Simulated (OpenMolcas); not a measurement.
Au⁷⁺: multiconfigurational calculation

Au⁷⁺. Computed at this level: state-averaged SS-CASPT2, IPEA shift 0, imaginary shift 0.3 hartree, active space 4 electrons in the shell 5d, basis ANO-RCC-VTZP, DKH2 scalar Hamiltonian, spin-orbit coupling by RASSI with atomic mean-field integrals (OpenMolcas).

## The input
```
&GATEWAY
Coord
1

Au 0.0 0.0 0.0
Basis=ANO-RCC-VTZP
Group=XYZ
NoMove
AngMom=0.0 0.0 0.0
AMFI
&SEWARD
&RASSCF
FileOrb=start.orb
Symmetry=1
Spin=5
nActEl=4 0 0
Inactive=15 19
Ras2=5 0
CIRoot=5 5 1
SDav=5
CIMx=300
Iter=120 100
PrWF=0.3
OrbListing=Nothing
MaxOrb=0
Atom
>>> COPY $Project.JobIph JOB001
&RASSCF
FileOrb=start.orb
Symmetry=1
Spin=3
nActEl=4 0 0
Inactive=15 19
Ras2=5 0
CIRoot=45 45 1
SDav=45
CIMx=300
Iter=120 100
PrWF=0.3
OrbListing=Nothing
MaxOrb=0
Atom
>>> COPY $Project.JobIph JOB002
&RASSCF
FileOrb=start.orb
Symmetry=1
Spin=1
nActEl=4 0 0
Inactive=15 19
Ras2=5 0
CIRoot=44 44 1
SDav=50
CIMx=300
Iter=120 100
PrWF=0.3
OrbListing=Nothing
MaxOrb=0
Atom
>>> COPY $Project.JobIph JOB003
&RASSI
NrOfJobIphs=3 5 45 44
1 2 3 4 5
1 2 3 4 5 6 7 8 9 10 11 12 13 14 15 16 17 18 19 20 21 22 23 24 25 26 27
28 29 30 31 32 33 34 35 36 37 38 39 40 41 42 43 44 45
1 2 3 4 5 6 7 8 9 10 11 12 13 14 15 16 17 18 19 20 21 22 23 24 25 26 27
28 29 30 31 32 33 34 35 36 37 38 39 40 41 42 43 44
IphNames
JOB001
JOB002
JOB003
EJob
SpinOrbit
DIPRint=1.0
SOCoupling=1000.0
Subsets=2
MEES
Property=10
'ANGMOM' 1 'ANGMOM' 2 'ANGMOM' 3 'MLTPL  1' 1 'MLTPL  1' 2 'MLTPL  1' 3
'AMFI' 1 'AMFI' 2 'AMFI' 3 'MLTPL  2' 6
SOProperty=3
'ANGMOM' 1 'ANGMOM' 2 'ANGMOM' 3
>>> COPY JOB001 $Project.JobIph
&CASPT2
Multistate=5 1 2 3 4 5
Frozen=15 19
IPEA=0.0
Imaginary=0.3
MaxIter=60
WThr=0.0 0.3 0.05
PrWF=0.5
NoMix
>>> COPY JOB002 $Project.JobIph
&CASPT2
Multistate=45 1 2 3 4 5 6 7 8 9 10 11 12 13 14 15 16 17 18 19 20 21 22
23 24 25 26 27 28 29 30 31 32 33 34 35 36 37 38 39 40 41 42 43 44 45
Frozen=15 19
IPEA=0.0
Imaginary=0.3
MaxIter=60
WThr=0.0 0.3 0.05
PrWF=0.5
NoMix
>>> COPY JOB003 $Project.JobIph
&CASPT2
Multistate=44 1 2 3 4 5 6 7 8 9 10 11 12 13 14 15 16 17 18 19 20 21 22
23 24 25 26 27 28 29 30 31 32 33 34 35 36 37 38 39 40 41 42 43 44
Frozen=15 19
IPEA=0.0
Imaginary=0.3
MaxIter=60
WThr=0.0 0.3 0.05
PrWF=0.5
NoMix
```

The file start.orb holds starting orbitals from an earlier step. A driver script formed the levels outside the program, from RASSI's spin-orbit matrix and the CASPT2 energies (for multi-state variants, the effective Hamiltonian), averaged over the components of each term or state. The log and the time are those of the CASPT2 step.

Command:
```bash
OMP_NUM_THREADS=1 MOLCAS_MEM=2252 MOLCAS_PROJECT=a pymolcas a.inp > a.log  # once for each step of the input, in one work folder
```

## The program's output (extracts)
```
--- CASPT2 ---
Orbital specifications:
      -----------------------

      Symmetry species                           1   2
                                                ag  au
      Frozen orbitals                           15  19
      Inactive orbitals                          0   0
      Active orbitals                            5   0
      Secondary orbitals                        22  23
      Deleted orbitals                           0   0
      Number of basis functions                 42  42
Type of calculation                        MS-CASPT2
      Fock operator                              state-specific
      IPEA shift                                 0.00
      Real shift                                 0.00
      Imaginary shift                            0.30
      The input orbitals will be transformed to quasi-canonical
Reference energy:      -18981.4240276743
      E2 (Non-variational):      -0.0322592600
      Shift correction:          -0.0001041224
      E2 (Variational):          -0.0323633824
      Total energy:          -18981.4563910566
      Residual norm:              0.0000001636
      Reference weight:           0.99410
      Contributions to the CASPT2 correlation energy
      Active & Virtual Only:         -0.0322592600
      One Inactive Excited:           0.0000000000
      Two Inactive Excited:           0.0000000000
Reference energy:      -18981.4240276743
      E2 (Non-variational):      -0.0322592607
      Shift correction:          -0.0001041224
      E2 (Variational):          -0.0323633831
      Total energy:          -18981.4563910574
      Residual norm:              0.0000001635
      Reference weight:           0.99410
      Contributions to the CASPT2 correlation energy
      Active & Virtual Only:         -0.0322592607
      One Inactive Excited:           0.0000000000
      Two Inactive Excited:           0.0000000000
::    CASPT2 Root  1     Total energy: -18981.45639106
::    CASPT2 Root  2     Total energy: -18981.45639106
::    CASPT2 Root  3     Total energy: -18981.45639108
::    CASPT2 Root  4     Total energy: -18981.45639109
::    CASPT2 Root  5     Total energy: -18981.45639117
::    MS-CASPT2 Root  1     Total energy: -18981.45639118
::    MS-CASPT2 Root  2     Total energy: -18981.45639111
::    MS-CASPT2 Root  3     Total energy: -18981.45639107
::    MS-CASPT2 Root  4     Total energy: -18981.45639106
::    MS-CASPT2 Root  5     Total energy: -18981.45639103
--- CASPT2 ---
Orbital specifications:
      -----------------------

      Symmetry species                           1   2
                                                ag  au
      Frozen orbitals                           15  19
      Inactive orbitals                          0   0
      Active orbitals                            5   0
      Secondary orbitals                        22  23
      Deleted orbitals                           0   0
      Number of basis functions                 42  42
Type of calculation                        MS-CASPT2
      Fock operator                              state-specific
      IPEA shift                                 0.00
      Real shift                                 0.00
      Imaginary shift                            0.30
      The input orbitals will be transformed to quasi-canonical
Reference energy:      -18981.3233231423
      E2 (Non-variational):      -0.0357689476
      Shift correction:          -0.0001523866
      E2 (Variational):          -0.0359213342
      Total energy:          -18981.3592444765
      Residual norm:              0.0000001619
      Reference weight:           0.99278
      Contributions to the CASPT2 correlation energy
      Active & Virtual Only:         -0.0357689476
      One Inactive Excited:           0.0000000000
      Two Inactive Excited:           0.0000000000
Reference energy:      -18981.3233231423
      E2 (Non-variational):      -0.0357899031
      Shift correction:          -0.0001526134
      E2 (Variational):          -0.0359425165
      Total energy:          -18981.3592656588
      Residual norm:              0.0000001477
      Reference weight:           0.99277
      Contributions to the CASPT2 correlation energy
      Active & Virtual Only:         -0.0357899031
      One Inactive Excited:           0.0000000000
      Two Inactive Excited:           0.0000000000
::    CASPT2 Root  1     Total energy: -18981.35924448
::    CASPT2 Root  2     Total energy: -18981.35926566
::    CASPT2 Root  3     Total energy: -18981.35924887
::    CASPT2 Root  4     Total energy: -18981.35926636
::    CASPT2 Root  5     Total energy: -18981.35927902
::    CASPT2 Root  6     Total energy: -18981.35926089
::    CASPT2 Root  7     Total energy: -18981.35927001
::    CASPT2 Root  8     Total energy: -18981.35924002
::    CASPT2 Root  9     Total energy: -18981.35922753
::    CASPT2 Root 10     Total energy: -18981.35923547
::    CASPT2 Root 11     Total energy: -18981.35928065
::    CASPT2 Root 12     Total energy: -18981.36072742
::    CASPT2 Root 13     Total energy: -18981.36072742
::    CASPT2 Root 14     Total energy: -18981.36072742
::    CASPT2 Root 15     Total energy: -18981.35303048
::    CASPT2 Root 16     Total energy: -18981.35297682
::    CASPT2 Root 17     Total energy: -18981.35304636
::    CASPT2 Root 18     Total energy: -18981.35296154
::    CASPT2 Root 19     Total energy: -18981.35298428
::    CASPT2 Root 20     Total energy: -18981.35301521
::    CASPT2 Root 21     Total energy: -18981.35301627
::    CASPT2 Root 22     Total energy: -18981.33973108
::    CASPT2 Root 23     Total energy: -18981.33968054
::    CASPT2 Root 24     Total energy: -18981.33969673
::    CASPT2 Root 25     Total energy: -18981.33971074
::    CASPT2 Root 26     Total energy: -18981.33963233
::    CASPT2 Root 27     Total energy: -18981.33967482
::    CASPT2 Root 28     Total energy: -18981.33971659
::    CASPT2 Root 29     Total energy: -18981.33971161
::    CASPT2 Root 30     Total energy: -18981.33965125
--- CASPT2 ---
Orbital specifications:
      -----------------------

      Symmetry species                           1   2
                                                ag  au
      Frozen orbitals                           15  19
      Inactive orbitals                          0   0
      Active orbitals                            5   0
      Secondary orbitals                        22  23
      Deleted orbitals                           0   0
      Number of basis functions                 42  42
Type of calculation                        MS-CASPT2
      Fock operator                              state-specific
      IPEA shift                                 0.00
      Real shift                                 0.00
      Imaginary shift                            0.30
      The input orbitals will be transformed to quasi-canonical
Reference energy:      -18981.2731132438
      E2 (Non-variational):      -0.0364066588
      Shift correction:          -0.0001417185
      E2 (Variational):          -0.0365483772
      Total energy:          -18981.3096616210
      Residual norm:              0.0000001300
      Reference weight:           0.99272
      Contributions to the CASPT2 correlation energy
      Active & Virtual Only:         -0.0364066588
      One Inactive Excited:           0.0000000000
      Two Inactive Excited:           0.0000000000
Reference energy:      -18981.2731132438
      E2 (Non-variational):      -0.0363461999
      Shift correction:          -0.0001408440
      E2 (Variational):          -0.0364870438
      Total energy:          -18981.3096002876
      Residual norm:              0.0000001337
      Reference weight:           0.99274
      Contributions to the CASPT2 correlation energy
      Active & Virtual Only:         -0.0363461999
      One Inactive Excited:           0.0000000000
      Two Inactive Excited:           0.0000000000
::    CASPT2 Root  1     Total energy: -18981.30966162
::    CASPT2 Root  2     Total energy: -18981.30960029
::    CASPT2 Root  3     Total energy: -18981.30972171
::    CASPT2 Root  4     Total energy: -18981.30965419
::    CASPT2 Root  5     Total energy: -18981.30952556
::    CASPT2 Root  6     Total energy: -18981.30972582
::    CASPT2 Root  7     Total energy: -18981.30964076
::    CASPT2 Root  8     Total energy: -18981.30980021
::    CASPT2 Root  9     Total energy: -18981.30976285
::    CASPT2 Root 10     Total energy: -18981.30948396
::    CASPT2 Root 11     Total energy: -18981.30970922
::    CASPT2 Root 12     Total energy: -18981.30946895
::    CASPT2 Root 13     Total energy: -18981.30976960
::    CASPT2 Root 14     Total energy: -18981.30679453
::    CASPT2 Root 15     Total energy: -18981.30686196
::    CASPT2 Root 16     Total energy: -18981.30700744
::    CASPT2 Root 17     Total energy: -18981.30676162
::    CASPT2 Root 18     Total energy: -18981.30691629
::    CASPT2 Root 19     Total energy: -18981.30682823
::    CASPT2 Root 20     Total energy: -18981.30689516
::    CASPT2 Root 21     Total energy: -18981.30682422
::    CASPT2 Root 22     Total energy: -18981.30687861
::    CASPT2 Root 23     Total energy: -18981.28882717
::    CASPT2 Root 24     Total energy: -18981.28601511
::    CASPT2 Root 25     Total energy: -18981.28605821
::    CASPT2 Root 26     Total energy: -18981.28606393
::    CASPT2 Root 27     Total energy: -18981.28608595
::    CASPT2 Root 28     Total energy: -18981.28608297
::    CASPT2 Root 29     Total energy: -18981.25492140
::    CASPT2 Root 30     Total energy: -18981.25491718
```

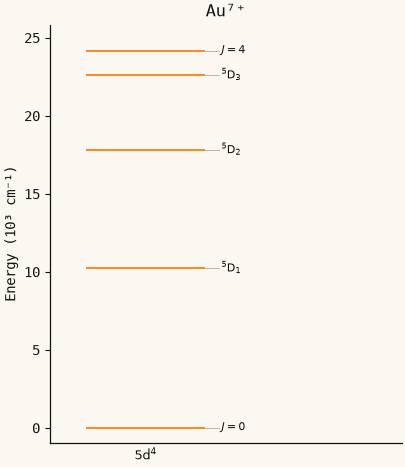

Level diagram of Au⁷⁺. The lowest level is 5d⁴ J = 0 (even, mixed, level 1). The first excited level, 5d⁴ ⁵D₁, lies at 10,200 cm⁻¹. All levels drawn have even parity, so no electric dipole line joins them. The leading LS term holds 66 % of a level on average, 51 % of the ground level. Spin-orbit coupling puts the ground level 29,000 cm⁻¹ below the lowest spin-free term.

```tsv
Configuration	Level	E (cm⁻¹)	LS purity (%)
5d⁴	J = 0 (even, mixed)	0	51
5d⁴	⁵D₁	10,250	77
5d⁴	⁵D₂	17,830	85
5d⁴	⁵D₃	22,620	75
5d⁴	J = 4 (even, mixed)	24,150	44
```

## Summary

- outcome: converged
- lowest level: 5d⁴ J = 0 (even, mixed, level 1)
- first excited level: 5d⁴ ⁵D₁, 10,245 cm⁻¹
- energy of the lowest spin-free term: −18981.45639 hartree
- energy of the lowest spin-orbit level: −18981.58875 hartree
- CASPT2 correlation energy: −0.0324 hartree
- largest spread among components of a term: 158.9 cm⁻¹
- lowest reference weight: 0.986
- hardware: 1 thread of Arm Neoverse V1, 24 GiB of memory available, shared host
- wall time: 14 s

## Notes

The components of ³F, which symmetry makes degenerate, are split by 159 cm⁻¹ in CASPT2, and those of 4 more by over 50 cm⁻¹. This is an artefact; the levels of such states rest on averages and are uncertain by about as much. The run is of multi-state type; this report uses its single-state energies. Caveats: only configurations of the active space are included.
